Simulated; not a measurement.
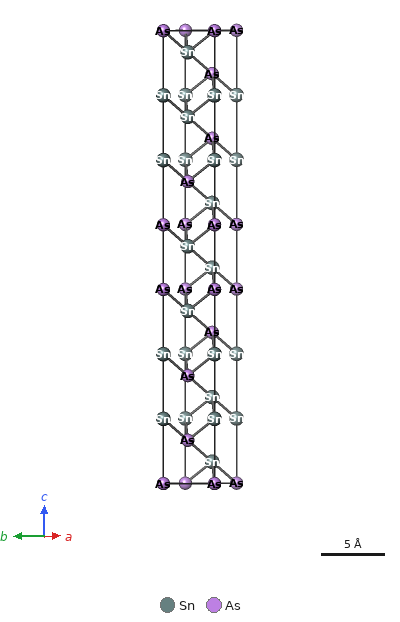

Figure 1. The structure (ball-and-stick view of the cell 3 times as large as that of the calculation, set on its symmetry axes, seen at an oblique angle). Near neighbours in the crystal (not all of them lie inside the picture): Sn has 3 As at 2.92 Å and 3 Sn at 2.91 Å; Sn has 6 As at 2.92 Å; As has 6 Sn at 2.92 Å.

# Single-point calculation, with input and output: Sn4As3

System: Sn4As3 (R-3m, 7 atoms in the cell).
Method: DFT PBE, scalar-relativistic, plane waves, PAW, no spin polarisation.

The structure derives from an entry of the Crystallography Open Database. Figures and captions count atoms from 1; the log counts them from 0 in places.

## Input
```yaml
crystal:
  lattice:
    - [-2.041686387, 3.5363045553, 0.0]
    - [-4.083372774, 0.0, 0.0]
    - [-2.041686387, 1.1787681851, 12.0006217449]
  atoms:
    - { symbol: Sn, position: [0.1429, 0.1429, 0.5713] }
    - { symbol: Sn, position: [0.8571, 0.8571, 0.4287] }
    - { symbol: Sn, position: [0.2857, 0.2857, 0.1429] }
    - { symbol: Sn, position: [0.7143, 0.7143, 0.8571] }
    - { symbol: As, position: [0.0, 0.0, 0.0] }
    - { symbol: As, position: [0.4286, 0.4286, 0.7142] }
    - { symbol: As, position: [0.5714, 0.5714, 0.2858] }
basis:
  ecutwfc: 420
  fft_grid_basis: typed
kpoints:
  mp_grid: { grid: [9, 9, 10] }
hamiltonian:
  xc: pbe
  pseudopotentials: { kind: paw }
scf:
  occupations: { method: gaussian, width: 0.05 }
  n_extra_bands: 7
output:
  forces: true
  stress: false
  eigenvalues: true
  bader: false
  write_density: false
  volumetric_format: npy
  band_densities:
    - { e_range: [-0.25, 0.25] }
    - { e_range: [-1.2, 0.0] }
    - { e_range: [0.0, 1.2] }
    - { e_range: [-9.52, -6.33] }
    - { e_range: [-6.33, -3.17] }
    - { e_range: [-12.67, -10.2] }
    - { e_range: [-21.7, -21.24] }
  dos:
    e_range: [-30, 8]
    de: 0.02
    method: { smearing: { sigma: 0.03, scheme: gaussian } }
    projected: { site_lists: { As: [As], Sn: [Sn] } }
checkpoint:
  read: start.run
  write: ck
  compress: false
  write_wavefunctions: false
  write_every: 100000
```

Machine: 2 threads of Arm Neoverse N1, 98 GiB of memory available, shared host.

Run as:
```bash
dft run input.yaml --threads 2 --pin off --max-ram 4096MiB --backend cpu --events-out ev --progress --plain --runs-dir out
```

## What the program printed
```
Warning: crystal.symmetry: narrowed to the stabiliser of the k-point mesh — unitary ops 12 → 4; excluded 8 operations that carry a point of the 9×9×10 mesh (shift [0, 0, 0]) off the mesh (the run samples exactly the mesh kpoints.mp_grid names, as under crystal.symmetry.detect: false, and its converged state has the mesh's symmetry, not the crystal's; ε∞, the Born charges and the force constants of a linear response (`dielectric:` by the response, `phonons.method: dfpt`) are averaged over those of the crystal's operations that the state keeps within a tolerance, where `mesh_tensors`, `unaveraged_element` or `gamma_mean_max_change_ev_ang2` stands beside them; a row that `dielectric.field_direction` solves alone is averaged likewise, with nothing beside; a Γ-centred mesh of equal divisions is mapped onto itself by every operation and keeps the whole group, as does a half-shifted one under kpoints.further_shifts: images)
scf.n_extra_bands = 7 over 51 filled bands (N_el = 101.0): the run solves 58 bands
Engine: dft, aarch64-unknown-linux-gnu
Pseudopotentials: kind: paw
Pseudopotential: Sn, paw, valence charge 14, recommended cutoff 420 eV (normal), Sn.paw
Pseudopotential: As, paw, valence charge 15, recommended cutoff 420 eV (normal), As.paw
Functional definition: PBE
  parameter kappa = 0.804
  parameter beta = 0.06672455060314922
  exchange = pbe_x(kappa = kappa, mu = beta*pi^2/3)
  correlation = pbe_c(beta = beta)
Crystal: 7 atoms, lattice volume = 173.290 Å³
Basis set: ecut = 420 eV, 3401 PW (Γ), exchange–correlation on 60×60×180 points (8 copies of the dense FFT grid, shifted against one another)
Bands: 58, of which v1, the nominal top of the filled ones, is band 51 counted from 1 (50 counted from 0)
Symmetry: 4 space group operations
k-points: 230 of 810
Non-local potential: Sn, projectors of the file, l = 0: 2, l = 1: 2, l = 2: 2, l = 3: 2
Non-local potential: As, projectors of the file, l = 0: 2, l = 1: 2, l = 2: 3, l = 3: 1
PAW form: soft (Blöchl's): semilocal exchange-correlation on the pseudo side does not see the compensation charge
PAW one-centre angular grid: Sn, 590 points (default); XC on 64 Gauss nodes
PAW one-centre angular grid: As, 590 points (default); XC on 64 Gauss nodes
Initial density: read from a saved state, or passed on in memory by an earlier SCF of this step, an earlier step, the calling program or the single point that the run made first
Stability of the state it starts from, as read at its close in the unpolarized treatment: not read negative (Ritz values of 1 − χ₀K, real part plus size of imaginary part, from 1.2 to 1.3, by its mixing steps under the symmetry group of the SCF that read it)
Initial wavefunctions: pseudopotential atomic-orbital guess
Functional: x = pbe(κ = 0.804, μ = 0.2195149727645171), c = pbe(β = 0.06672455060314922)
iter 1 solved again at ethr=3.75e-7 eV; its pass at ethr=3.10e-3 eV (dr2=3.79e-4 eV) is discarded
SCF iter   1: F=—  HF=-38665.290745 eV  |F-HF|=—  |Δ(HF+E_count)|=         —  Δρ=5.82e-6  dr2=9.90e-8  ethr=3.75e-7  ⟨swp⟩=3.0  Hψ=80554  notcnv=0
eigensolver tolerance schedule: the retry pair's looser diagonalisation over-reported the residual by 3828.45 of it (diagonalisation noise at 0.86 of the residual, at the tolerance the schedule requests for it); recorded, not acted on — ethr = c·dr2/N_el stays at c = 1.0e-1
preconditioner: auto → Kerker (q_TF=auto, 2.494 Å⁻¹)  [metal: Δε(μ)=0.018 eV  Ē_g=16.778 eV  σ=0.050 eV  W_gap=0.20  n_scr=50 (ndim 8)  ℏωp=23.8 eV  f_vac=0.000  D(μ)=2.69/eV (n_scr^D=6)]
SCF iter   2: F=—  HF=-38665.290749 eV  |F-HF|=—  |Δ(HF+E_count)|=   3.89e-6  Δρ=3.41e-6  dr2=4.43e-8  ethr=9.80e-11  ⟨swp⟩=8.9  Hψ=65911  notcnv=0
SCF iter   3: F=-38665.290749 eV  HF=-38665.290749 eV  |F-HF|=1.08e-8  |Δ(HF+E_count)|=   2.44e-9  Δρ=2.20e-6  dr2=2.82e-8  ethr=4.38e-11  ⟨swp⟩=2.0  Hψ=39215  notcnv=0
SCF 1 converged in 3 iterations: F = -38665.290749 eV  dr2 = 2.82e-8
  greatest PAW one-centre occupation: 0.999 electrons in one spin orbital (limit 2), on the As atom at site 6 (counted from 0), in its partial waves of l = 2
NSCF: frozen V_eff on 192 k-points
SCF converged after 3 iterations
Free energy (F): -38665.290749 eV
Harris-Foulkes:  -38665.290749 eV  (|F-HF|=1.08e-8)
Internal energy: -38665.287386 eV  (E = F + TS)
E sigma→0 (E₀):  -38665.289068 eV
Entropy (-TS):   -0.003363 eV (-0.480 meV/atom)
Fermi energy:    10.451816 eV
--- Per-component energies (eV) ---
  E_band       = -1023.443452
  E_kinetic    = 1054.147682
  E_local      = -8486.961175  (includes V_loc(G=0)·N_el)
  E_nonlocal   = -2141.461475
  E_hartree    = 4947.764464
  E_xc         = -1768.252764
  E_vxc        = -622.327903  (∫ρ·V_xc dr)
  E_paw        = -22049.315908  (= ΣΔE_a)
  E_vpaw       = -722.368391  (= ΣTr[D̂ρ^β])
  E_aug_tail   = 0.000025  (compensation charges beyond the density's cutoff)
  E_ewald      = -10221.208236
  E_smearing   = -0.003363  (= −TS)
  E_closure    = 0.000000  (closes the sum)
  Σ components = -38665.290749   (vs F -38665.290749, Δ=0.00e0)
--- Forces (eV/Å), atoms counted from 1 ---
  atom   1  Sn     0.00268911    -0.00155256     1.41848924
  atom   2  Sn    -0.00268911     0.00155256    -1.41848924
  atom   3  Sn    -0.00177149     0.00102277    -0.19799444
  atom   4  Sn     0.00177149    -0.00102277     0.19799444
  atom   5  As     0.00000000     0.00000000     0.00000000
  atom   6  As    -0.00460444     0.00265838    -0.30457538
  atom   7  As     0.00460444    -0.00265838     0.30457538
  max |Σ_I F_I| component: 2.22e-16 eV/Å
--- Band table (eV; the first three rows and the last of 230) ---
  k-point 0: bands = ["-25.0027", "-25.0027", "-25.0025", "-25.0025", "-25.0020", "-25.0020", "-24.9920", "-24.9920", "-24.9919", "-24.9919", "-24.8953", "-24.8944", "-24.8942", "-24.8787", "-24.8787", "-11.2193", "-11.2189", "-11.0822", "-11.0806", "-11.0804", "-11.0014", "-11.0011", "-10.9956", "-10.9952", "-10.9876", "-10.9856", "-10.9817", "-10.9817", "-10.9736", "-10.9736", "-10.9057", "-10.9054", "-10.9011", "-10.8177", "-10.8173", "-2.1849", "-1.4970", "-1.1493", "1.4148", "2.8848", "6.0406", "6.6251", "9.6326", "9.6330", "9.7086", "9.7090", "9.9505", "9.9507", "10.5017", "10.5146", "11.5165", "11.5169", "11.5417", "12.7527", "13.1613", "13.1616", "13.4258", "13.4260"]
  k-point 1: bands = ["-25.0027", "-25.0027", "-25.0025", "-25.0025", "-25.0020", "-25.0020", "-24.9920", "-24.9920", "-24.9919", "-24.9919", "-24.8953", "-24.8944", "-24.8942", "-24.8787", "-24.8787", "-11.2193", "-11.2189", "-11.0822", "-11.0806", "-11.0804", "-11.0014", "-11.0011", "-10.9956", "-10.9952", "-10.9876", "-10.9856", "-10.9817", "-10.9816", "-10.9736", "-10.9736", "-10.9057", "-10.9054", "-10.9011", "-10.8177", "-10.8173", "-2.1766", "-1.5478", "-1.0942", "1.3620", "2.9634", "5.8236", "6.8364", "9.6333", "9.6337", "9.7090", "9.7093", "9.9480", "9.9482", "10.2469", "10.7424", "11.5309", "11.5313", "11.5353", "12.7642", "13.0119", "13.0122", "13.5956", "13.5958"]
  k-point 2: bands = ["-25.0027", "-25.0027", "-25.0025", "-25.0025", "-25.0020", "-25.0020", "-24.9920", "-24.9920", "-24.9919", "-24.9919", "-24.8953", "-24.8944", "-24.8942", "-24.8787", "-24.8787", "-11.2193", "-11.2189", "-11.0822", "-11.0806", "-11.0804", "-11.0014", "-11.0011", "-10.9955", "-10.9952", "-10.9876", "-10.9856", "-10.9816", "-10.9816", "-10.9737", "-10.9737", "-10.9057", "-10.9054", "-10.9011", "-10.8177", "-10.8173", "-2.1522", "-1.6493", "-0.9827", "1.2363", "3.1680", "5.4523", "7.1878", "9.6351", "9.6355", "9.7099", "9.7102", "9.9414", "9.9416", "9.9692", "10.9439", "11.5154", "11.5713", "11.5717", "12.7981", "12.8030", "12.8033", "13.5033", "13.8667"]
  k-point 229: bands = ["-25.0028", "-25.0028", "-25.0028", "-25.0028", "-25.0015", "-25.0014", "-24.9918", "-24.9918", "-24.9910", "-24.9910", "-24.8948", "-24.8945", "-24.8945", "-24.8785", "-24.8777", "-11.2047", "-11.0965", "-11.0805", "-11.0236", "-11.0098", "-11.0008", "-10.9998", "-10.9985", "-10.9914", "-10.9880", "-10.9864", "-10.9818", "-10.9724", "-10.9676", "-10.9642", "-10.9630", "-10.9577", "-10.9571", "-10.9013", "-10.8282", "-0.1949", "-0.1815", "0.1179", "2.2455", "2.7077", "4.0831", "4.1783", "5.1607", "7.0525", "7.0601", "7.4127", "7.5205", "8.4570", "8.9438", "9.1662", "9.3195", "11.6319", "12.1200", "12.6676", "12.8792", "13.3955", "13.4741", "14.3836"]
--- Band densities, each state counted as filled ---
  window                                       electrons  max residual (eV)  cut levels
  e_range: [-0.25, 0.25]                        1.308642             2.0e-4           0
  e_range: [-1.2, 0]                            4.190123             1.6e-6           0
  e_range: [0, 1.2]                             3.454321             1.7e-4           0
  e_range: [-9.52, -6.33]                       5.520988             1.4e-6           0
  e_range: [-6.33, -3.17]                       6.748148             1.8e-6           0
  e_range: [-12.67, -10.2]                      6.000000             1.6e-6           0
  e_range: [-21.7, -21.24]                     40.000000             8.1e-7           0
```

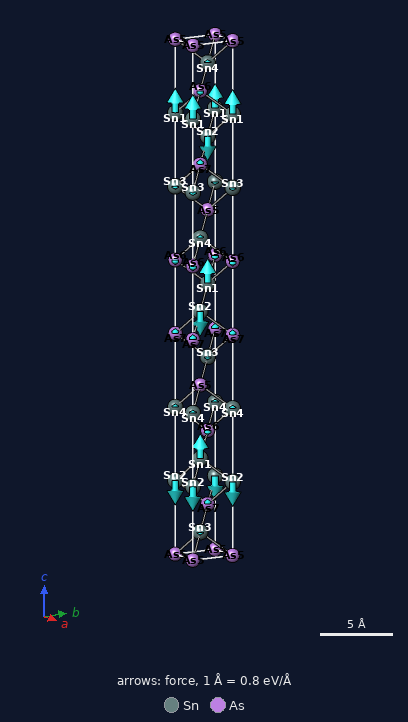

Figure 2. Forces on the atoms as teal arrows (ball-and-stick view of the cell 3 times as large as that of the calculation, set on its symmetry axes, seen slightly off an axis; atoms are numbered from 1 in the order of the input). The largest act on Sn1, Sn2 (1.42 eV/Å). The geometry is not a stationary point of this energy.

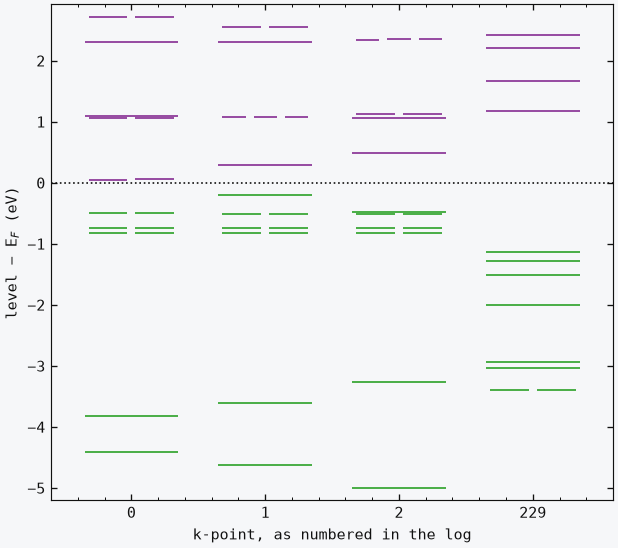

Figure 3. Kohn–Sham levels near the Fermi level (dotted) at the few k-points that the log prints; levels within 0.02 eV of each other stand side by side. The system is metallic on the full mesh.

## Summary

- outcome: converged
- space group (tolerance 0.01 Å): R-3m (166)
- electrons treated: 101
- free energy: −38665.2907 eV
- Fermi energy: 10.452 eV
- gap on the k-point mesh: none (metallic)
- largest force (length of the vector): 1.418 eV/Å
- wall time: 3.1 min (CPU time 6.1 min)
- peak memory: 1.8 GiB

## Remarks

The program warns: the k-point mesh lowers the symmetry that the run can use.
